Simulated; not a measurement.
**Where Br_F puts its levels in the gap of YF3 (Pnma)**

Charge states of Br_F in YF3 (Pnma), set against the band edges. Model: a cell of 64 host atoms with 1 F taken out and 1 Br put in.

Calculated with an electronic-structure code; place-levels on LDA runs: charge-transition levels and formation energies with image-charge correction and potential alignment at the atomic sites.

## Step 1: The structure

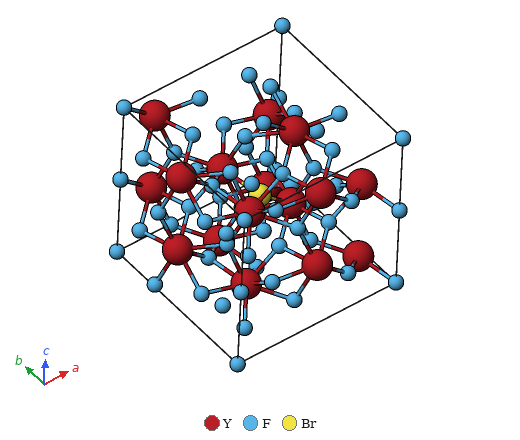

Start, viewed from a free direction; yttrium red, fluorine blue, bromine yellow. Bonds to atoms that aren't drawn are left out. Some periodic images of atoms are drawn too.

The cell holds 64 atoms: 16 Y, 47 F and 1 Br. Cell: a = 9.232 Å, b = 9.232 Å, c = 8.528 Å, α = 90.0°, β = 90.0°, γ = 86.1°. It derives from YF3 (space group Pnma). Nearest the centre at fractional (0.615, 0.449, 0.692): Br58 at 0.00 Å, Y40 at 2.26 Å, Y37 at 2.26 Å, Y36 at 2.26 Å, F47 at 2.46 Å, F42 at 2.52 Å, F28 at 2.53 Å, F60 at 2.53 Å.

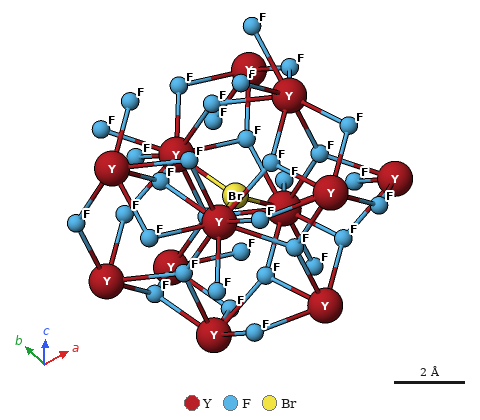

The atoms within 5 Å of the centre.

Structure file:

```xyz
64
Lattice="6.3014 6.7471 0.0000 -6.3014 6.7471 0.0000 0.0000 0.0000 8.5279" Properties=species:S:1:pos:R:3 pbc="T T T"
Y    -2.3294    5.0603    3.9861
Y     3.9720    5.0603    3.9861
Y    -0.8213    1.6868    1.8542
Y    -0.8213    8.4339    1.8542
Y     0.8213    5.0603    2.4098
Y     0.8213   11.8074    2.4098
Y    -3.9720    8.4339    0.2778
Y     2.3294    8.4339    0.2778
F     1.0467    2.9475    1.6414
F     1.0467    9.6946    1.6414
F     2.1040    3.7996    3.7734
F     2.1040   10.5467    3.7734
F    -2.1040    7.1732    0.4906
F     4.1974    7.1732    0.4906
F    -1.0467    6.3210    2.6225
F     5.2548    6.3210    2.6225
F    -3.0194    8.4339    2.4854
F     3.2820    8.4339    2.4854
F    -0.1313    5.0603    0.3534
F    -0.1313   11.8074    0.3534
F     0.1313    1.6868    3.9105
F     0.1313    8.4339    3.9105
F    -3.2820    5.0603    1.7786
F     3.0194    5.0603    1.7786
F    -5.2548    7.1732    1.6414
F     1.0467    7.1732    1.6414
F    -4.1974    6.3210    3.7734
F     2.1040    6.3210    3.7734
F    -2.1040    2.9475    0.4906
F    -2.1040    9.6946    0.4906
F    -1.0467    3.7996    2.6225
F    -1.0467   10.5467    2.6225
Y    -2.3294    5.0603    8.2501
Y     3.9720    5.0603    8.2501
Y    -0.8213    1.6868    6.1181
Y    -0.8213    8.4339    6.1181
Y     0.8213    5.0603    6.6737
Y     0.8213   11.8074    6.6737
Y    -3.9720    8.4339    4.5417
Y     2.3294    8.4339    4.5417
F     1.0467    2.9475    5.9053
F     1.0467    9.6946    5.9053
F     2.1040    3.7996    8.0373
F     2.1040   10.5467    8.0373
F    -2.1040    7.1732    4.7545
F     4.1974    7.1732    4.7545
F    -1.0467    6.3210    6.8865
F     5.2548    6.3210    6.8865
F    -3.0194    8.4339    6.7493
F     3.2820    8.4339    6.7493
F    -0.1313    5.0603    4.6173
F    -0.1313   11.8074    4.6173
F     0.1313    1.6868    8.1745
F     0.1313    8.4339    8.1745
F    -3.2820    5.0603    6.0425
F     3.0194    5.0603    6.0425
F    -5.2548    7.1732    5.9053
Br    1.0467    7.1732    5.9053
F    -4.1974    6.3210    8.0373
F     2.1040    6.3210    8.0373
F    -2.1040    2.9475    4.7545
F    -2.1040    9.6946    4.7545
F    -1.0467    3.7996    6.8865
F    -1.0467   10.5467    6.8865
```

Screening for the image-charge correction: ε∞ = (2.84, 2.78, 2.71), ε0 = (9.26, 9.05, 12.51), computed on the host (DFPT, LDA).

The cell's shortest repeat is 8.5 Å.

## Step 2: Charge states

A transition level is the Fermi level at which two charge states cost the same, so each charge needs its own total energy, at its own relaxed structure.

Each atom starts 0.05 Å or so off its site in a random direction. Forces are taken at one point at (¼, ¼, ¼). The cell holds 1 electron more than the neutral one, with a uniform background that keeps it neutral on the whole. The electron count is odd, so at least one spin is unpaired; this run locks the moment at 1 μB.

One state's input; the others differ in charge, spin, start and seed, and in occupations where the table says so.

Contents of qm1_M1.relax/input.yaml:

```yaml
crystal:
  lattice:
    - [6.30141273, 6.74710329, 0.0]
    - [-6.30141273, 6.74710329, 0.0]
    - [0.0, 0.0, 4.26393379]
  atoms:
    - { symbol: "Y", position: [0.19016964, 0.55983036, 0.93484724] }
    - { symbol: "Y", position: [0.69016964, 0.05983036, 0.93484724] }
    - { symbol: "Y", position: [0.05983036, 0.19016964, 0.43484724] }
    - { symbol: "Y", position: [0.55983036, 0.69016964, 0.43484724] }
    - { symbol: "Y", position: [0.44016964, 0.30983036, 0.56515276] }
    - { symbol: "Y", position: [0.94016964, 0.80983036, 0.56515276] }
    - { symbol: "Y", position: [0.30983036, 0.94016964, 0.06515276] }
    - { symbol: "Y", position: [0.80983036, 0.44016964, 0.06515276] }
    - { symbol: F, position: [0.30147525, 0.1353757, 0.38494932] }
    - { symbol: F, position: [0.80147525, 0.6353757, 0.38494932] }
    - { symbol: F, position: [0.44852475, 0.1146243, 0.88494932] }
    - { symbol: F, position: [0.94852475, 0.6146243, 0.88494932] }
    - { symbol: F, position: [0.3646243, 0.69852475, 0.11505068] }
    - { symbol: F, position: [0.8646243, 0.19852475, 0.11505068] }
    - { symbol: F, position: [0.3853757, 0.55147525, 0.61505068] }
    - { symbol: F, position: [0.8853757, 0.05147525, 0.61505068] }
    - { symbol: F, position: [0.38542102, 0.86457898, 0.58287999] }
    - { symbol: F, position: [0.88542102, 0.36457898, 0.58287999] }
    - { symbol: F, position: [0.36457898, 0.38542102, 0.08287998] }
    - { symbol: F, position: [0.86457898, 0.88542102, 0.08287998] }
    - { symbol: F, position: [0.13542102, 0.11457898, 0.91712002] }
    - { symbol: F, position: [0.63542102, 0.61457898, 0.91712002] }
    - { symbol: F, position: [0.11457898, 0.63542102, 0.41712002] }
    - { symbol: F, position: [0.61457898, 0.13542102, 0.41712002] }
    - { symbol: F, position: [0.1146243, 0.94852475, 0.38494932] }
    - { symbol: F, position: [0.6146243, 0.44852475, 0.38494932] }
    - { symbol: F, position: [0.1353757, 0.80147525, 0.88494932] }
    - { symbol: F, position: [0.6353757, 0.30147525, 0.88494932] }
    - { symbol: F, position: [0.05147525, 0.3853757, 0.11505068] }
    - { symbol: F, position: [0.55147525, 0.8853757, 0.11505068] }
    - { symbol: F, position: [0.19852475, 0.3646243, 0.61505068] }
    - { symbol: F, position: [0.69852475, 0.8646243, 0.61505068] }
  supercell: [1, 1, 2]
  defects: [{ substitution: { at: 57, symbol: Br } }]
total_charge: -1
basis:
  ecutwfc: 420
  xc_grid: 2
hamiltonian:
  xc: lda
kpoints:
  mp_grid: { grid: [1, 1, 1], shift: [0.25, 0.25, 0.25] }
magnetization:
  spin_polarized: true
  initial_magnetization: 1
  spin_locking: { lock_magnetization: hard }
scf:
  occupations: { method: fixed }
  max_iter: 60
output:
  forces: true
  charged_corrections: { epsilon: [2.84, 2.78, 2.71], static_epsilon: [9.26, 9.05, 12.51] }
relax:
  f_tol: 0.02
  max_steps: 80
  random_displacement: { amplitude: 0.05, seed: 2165 }
checkpoint:
  write: "../qm1_M1.relax.run"
  compress: false
  write_wavefunctions: true
  write_every: 100000
```

Started as:

```sh
dft run input.yaml --threads 4 --pin off --max-ram 6594MiB --backend cpu --events-out ev --progress --plain --runs-dir out
```

The run of this state that the levels use, under LDA:

Contents of qm1_M1.point/input.yaml:

```yaml
crystal:
  checkpoint: "../qm1_M1.relax.run"
  host: checkpoint
total_charge: -1
basis:
  ecutwfc: 420
  xc_grid: 2
hamiltonian:
  xc: lda
kpoints:
  mp_grid: { grid: [1, 1, 1], shift: [0.25, 0.25, 0.25] }
magnetization:
  spin_polarized: true
  initial_magnetization: 1
  spin_locking: { lock_magnetization: hard }
scf:
  occupations: { method: fixed }
  max_iter: 60
output:
  forces: true
  eigenvalues: true
  charged_corrections:
    epsilon: [2.84, 2.78, 2.71]
    static_epsilon: [9.26, 9.05, 12.51]
    defect_position: [0.614242, 0.448697, 0.690678]
  eigenstates: { localisation: true }
  populations: true
  efg: {}
  band_densities: [{ bands: [v1, v1] }, { bands: [c1, c1] }]
  write_density: true
  write_potential: true
  volumetric_format: npy
checkpoint:
  write: "../qm1_M1.point.run"
  compress: false
  write_wavefunctions: false
  write_every: 100000
```

Relaxations under LDA at one point at (¼, ¼, ¼); times on 4 threads of Arm Neoverse V1, shared host:

```tsv
charge	moment (μB)	occupations	outcome	steps	largest displacement against the far atoms (Å)	time
−1	1	fixed	converged	10	0.77	4.2 min
0	0	fixed	converged	7	0.54	72 s
+1	1	fixed	converged	7	0.47	3.1 min
```

Single points under LDA at one point at (¼, ¼, ¼); times on 4 threads of Arm Neoverse V1, shared host:

```tsv
charge	moment (μB)	occupations	outcome	time
−1	1	fixed	converged	54 s
0	0	fixed	converged	20 s
+1	1	fixed	converged	52 s
```

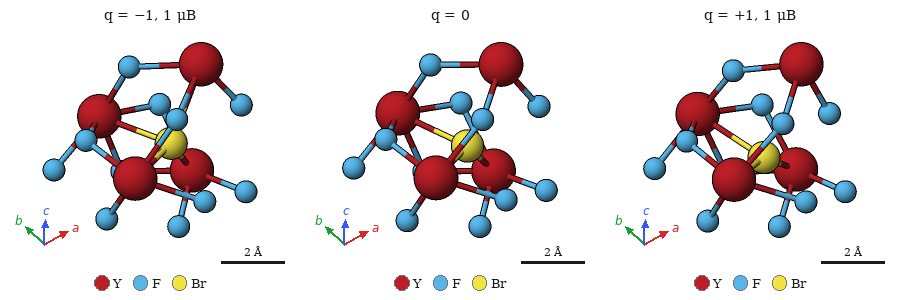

The structures near the centre after relaxation with LDA, by charge.

Distances (Å) from Br58 to the nearest atoms after relaxation with LDA:

```tsv
charge	moment (μB)	1.	2.	3.	4.	5.	6.
−1	1	F 2.60	Y 2.60	Y 2.63	F 2.66	F 2.72	F 2.75
0	0	F 2.57	Y 2.61	Y 2.62	F 2.62	F 2.66	Y 2.70
+1	1	F 2.40	F 2.47	F 2.56	Y 2.60	Y 2.61	F 2.70
```

## Step 3: place-levels, LDA

A charged cell interacts with its images and the background, and its potential has another zero than the host's. place-levels removes the first by a point-charge model, screened by the static dielectric constant since the ions have relaxed around the charge, and the second by comparing potentials at atoms far from the defect.

The host is a run of the defect-free crystal in the same cutoffs, grids and k-points, so that basis and sampling errors cancel in part in the differences. The host is run in a cell of 32 atoms on a matching mesh. Its band edges are searched through the zone by a band path, so the gap is smaller than, or equal to, that on the mesh. Chemical potentials are energies per atom of F (F2 molecule) and Br (solid Br2 (Cmce)), run with the same functional and cutoff.

Contents of levels.point.yaml:

```yaml
host:
  run: host.point.run
states: [qm1_M1.point.run, q0.point.run, qp1_M1.point.run]
geometry_from:
  qm1_M1.point.run: qm1_M1.relax.run
  q0.point.run: q0.relax.run
  qp1_M1.point.run: qp1_M1.relax.run
  host.point.run: host.relax.run
chemical_potentials:
  F:
    energy: -790.693682
    dataset: <sha256 of the dataset>
  Br:
    energy: -2693.842563
    dataset: "<sha256 of the dataset>"
```

Started as:

```sh
dft place-levels levels.point.yaml -- --threads 4 --pin off --max-ram 6594MiB
```

Numbers of over 12 decimals in the logs are rounded to 6 here.

Log:

```text
[... repeated set-up lines and file paths are left out, and long positions are rounded to six places ...]
(+1/0) 1.457 eV above the valence edge, 6.626 eV under the conduction edge
(0/-1) 7.813 eV above the valence edge, 0.269 eV under the conduction edge
formation energy of charge +1: +4.677 eV with the Fermi level at the valence edge
formation energy of charge 0: +6.133 eV with the Fermi level at the valence edge
formation energy of charge -1: +13.946 eV with the Fermi level at the valence edge
  edges by lda, gap 8.082 eV; the host is sampled to repeats of 12.57 Å
  the defect's cells are sampled to repeats of 12.57 Å, like sampling
  charge +1: -100070.6664 eV with its correction of +0.458 eV, at epsilon [9.26, 9.05, 12.51], aligned at sites: +0.2384 eV, mean over 35 atomic sites at or beyond 4.26 Å from the host's site at [0.6146, 0.4485, 0.6925] by the defect at [0.6142, 0.4487, [...]
  charge 0: +0.000 eV for its dipole among its images, +0.000 omitted
  charge -1: -100049.7951 eV with its correction of -0.089 eV, at epsilon [9.26, 9.05, 12.51], aligned at sites: +0.3085 eV, mean over 35 atomic sites at or beyond 4.26 Å from the host's site at [0.6146, 0.4485, 0.6925] by the defect at [0.6142, 0.4487, [...]
  of states[2] (qp1_M1.point.run): how wide its charge is, is not read beside other atoms or cores, and a band state would take no correction. [...]
  of states[0] (qm1_M1.point.run): how wide its charge is, is not read beside other atoms or cores, and a band state would take no correction. [...]
```

It took 0.22 s on 4 threads of Arm Neoverse V1, shared host.

Under LDA the gap is 8.08 eV, (+1/0) 1.46, (0/−1) 7.81 eV.

Levels between the charges placed, in eV above the valence top:

```tsv
	gap (eV)	(+1/0)	(0/−1)
LDA	8.08	1.46	7.81
```

Corrections by state:

```tsv
charge	moment (μB)	image terms and alignment (eV)	band filling (eV)	ε used	over the lowest of its charge, as the program ranks them, band filling apart (eV)
+1	1.0	0.458	-	principal values (9.05, 9.26, 12.51)	0.000
0	0.0	0.000	-	-	0.000
−1	1.0	-0.089	-	principal values (9.05, 9.26, 12.51)	0.000
```

From the program's caveats on the states, each cut to its opening words:

- charge +1 (1 μB), −1 (1 μB): how wide its charge is, is not read beside other atoms or cores, and a band state would take no correction
- charge +1 (1 μB): it set out from the moments of a save, which an earlier run chose

Chemical potentials of the elements' reference phases, run alike. Formation energy by charge state (elemental references; gap 8.08 eV):

```tsv
charge	at valence top (eV)	at conduction bottom (eV)	correction included (eV)
+1	4.68	12.76	0.46
0	6.13	6.13	0.00
−1	13.95	5.86	-0.09
```

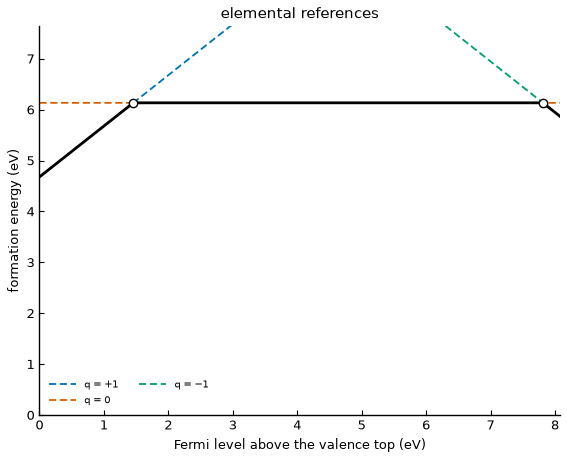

Formation energy against Fermi level; the thick line follows the lowest charge state and circles mark the transition levels.

## Step 4: place-levels, PBEsol

PBEsol on the same structure is run to see how far the result rests on the functional, though not on the errors that semilocal functionals share.

qm1_M1.pbesol/input.yaml, as its differences from qm1_M1.point/input.yaml of step 2:

```diff
@@ -8,3 +8,3 @@
 hamiltonian:
-  xc: lda
+  xc: pbesol
 kpoints:
@@ -16,3 +16,3 @@
 scf:
-  occupations: { method: fixed }
+  occupations: { method: fermi_dirac, width: 0.01 }
   max_iter: 60
@@ -32,4 +32,6 @@
   volumetric_format: npy
+  elf: true
 checkpoint:
-  write: "../qm1_M1.point.run"
+  read: "../qm1_M1.relax.run"
+  write: "../qm1_M1.pbesol.run"
   compress: false
```

It took 50 s on 4 threads; peak memory 2.5 GiB; 3.2 min of CPU time.

Contents of levels.pbesol.yaml:

```yaml
host:
  run: host.pbesol.run
states: [qm1_M1.pbesol.run, q0.pbesol.run, qp1_M1.pbesol.run]
geometry_from:
  qm1_M1.pbesol.run: qm1_M1.relax.run
  q0.pbesol.run: q0.relax.run
  qp1_M1.pbesol.run: qp1_M1.relax.run
  host.pbesol.run: host.relax.run
chemical_potentials:
  F:
    energy: -797.642924
    dataset: <sha256 of the dataset>
  Br:
    energy: -2736.47272
    dataset: "<sha256 of the dataset>"
```

Started as:

```sh
dft place-levels levels.pbesol.yaml -- --threads 4 --pin off --max-ram 6594MiB
```

Log:

```text
(+1/0) 1.462 eV above the valence edge, 6.662 eV under the conduction edge
(0/-1) 7.791 eV above the valence edge, 0.334 eV under the conduction edge
formation energy of charge +1: +4.854 eV with the Fermi level at the valence edge
formation energy of charge 0: +6.315 eV with the Fermi level at the valence edge
formation energy of charge -1: +14.106 eV with the Fermi level at the valence edge
  edges by pbesol, gap 8.124 eV; the host is sampled to repeats of 12.57 Å
[... the lines on each state left out ...]
```

Run time: 0.23 s. Hardware: 4 threads.

Under PBEsol the gap is 8.12 eV, (+1/0) 1.46, (0/−1) 7.79 eV; the stage before (LDA) gave a gap of 8.08 eV and levels within 0.02 eV of these.

## Step 5: Cost and result

Levels between neighbouring charges, in eV above each run's own valence top:

```tsv
	gap (eV)	(+1/0)	(0/−1)	CPU time a state at this stage (restarts are quicker than cold starts)
LDA, (¼, ¼, ¼)	8.08	1.46	7.81	2.7 min
PBEsol on LDA structures, (¼, ¼, ¼)	8.12	1.46	7.79	2.6 min
```

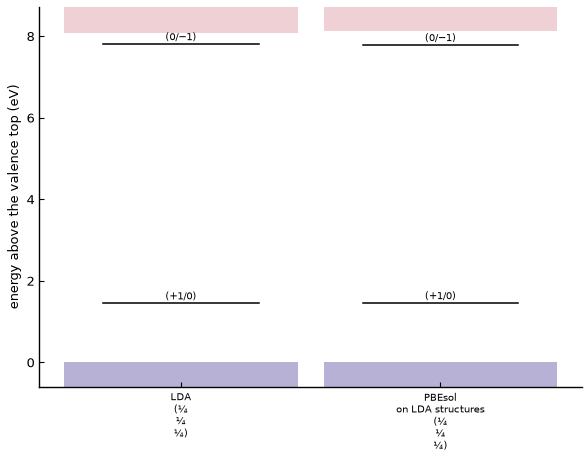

Levels between stable charges at each rung, each against its own band edges (shaded).

## Step 6: Summary of results

```json
{"gap of the host": "8.08 eV (LDA)", "level (plus 1/0)": "1.46 eV above the valence top", "level (0/minus 1)": "7.81 eV above the valence top", "lowest of the charges placed, just above the valence top (0.02 eV)": "+1", "lowest of the charges placed, just below the conduction bottom (0.02 eV)": "−1", "lowest formation energy at mid-gap of the charges run, elemental references": "6.13 eV"}
```

What this shows: Of the charges placed (−1, 0 and +1), the lowest changes at 1.46 eV (+1/0) and 7.81 eV (0/−1) above the valence top, in a gap of 8.08 eV. Charges above +1 and below −1 were not placed, so these runs say nothing of levels that involve them. States placed: +1 at 1 μB; 0 at 0 μB; −1 at 1 μB. Other spin states or structures, where not listed, weren't placed. Br is taken at its element; compounds, which aren't counted here, bound the chemical potentials and would shift these formation energies. Limits: one k-point off the zone centre stands for the whole zone; the images are only 8.5 Å apart; LDA makes the gap too small and tends to spread out bound carriers; where a gas molecule sets a chemical potential or the host's formation energy, its binding is uncorrected.

[Logs are printed without paths, hosts, clocks, repeated set-up lines and the standing remarks that a program may print on its own settings, such as how far it seeks lower states.]

[Hosts, paths, dates, database ids (printed as entryN), source tags and the programs' standing remarks are cut or masked in the printed files.]

[Where a table of states has a column of steps, it counts the stored structures, which are thinned; the runs took as many ionic steps or more.]

[A defect's name tells the site on which it was built; relaxed atoms can leave that site.]

[For some hosts the program warned that the k-mesh of the response run may be too coarse for force constants and the static dielectric constant; such warnings are not shown here.]
